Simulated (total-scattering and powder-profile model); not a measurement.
# FePO₄ on a powder diffractometer, simulated

FePO₄, orthorhombic, space group Cmcm (No. 63), with a = 5.274 Å, b = 7.927 Å and c = 6.450 Å (computed by DFT). The scan is simulated, not measured: kinematic lines for Cu Kα₁ radiation, an instrument's peak width, crystallites of 100 nm, a background and counting noise; each point is the mean of eight steps.

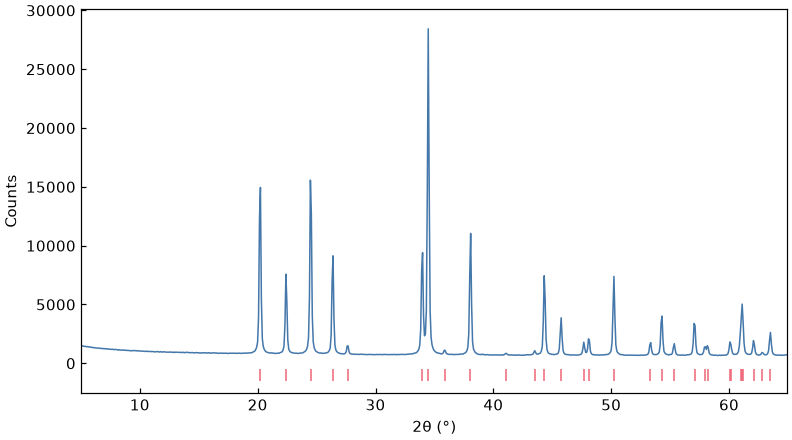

The ticks mark the lines that reach 0.4 % of the strongest. Of the 24 that reach 3 % of the strongest, 22 form maxima of their own and two merge with neighbours. The highest peak, at 34.48°, is (112) with d = 2.599 Å.
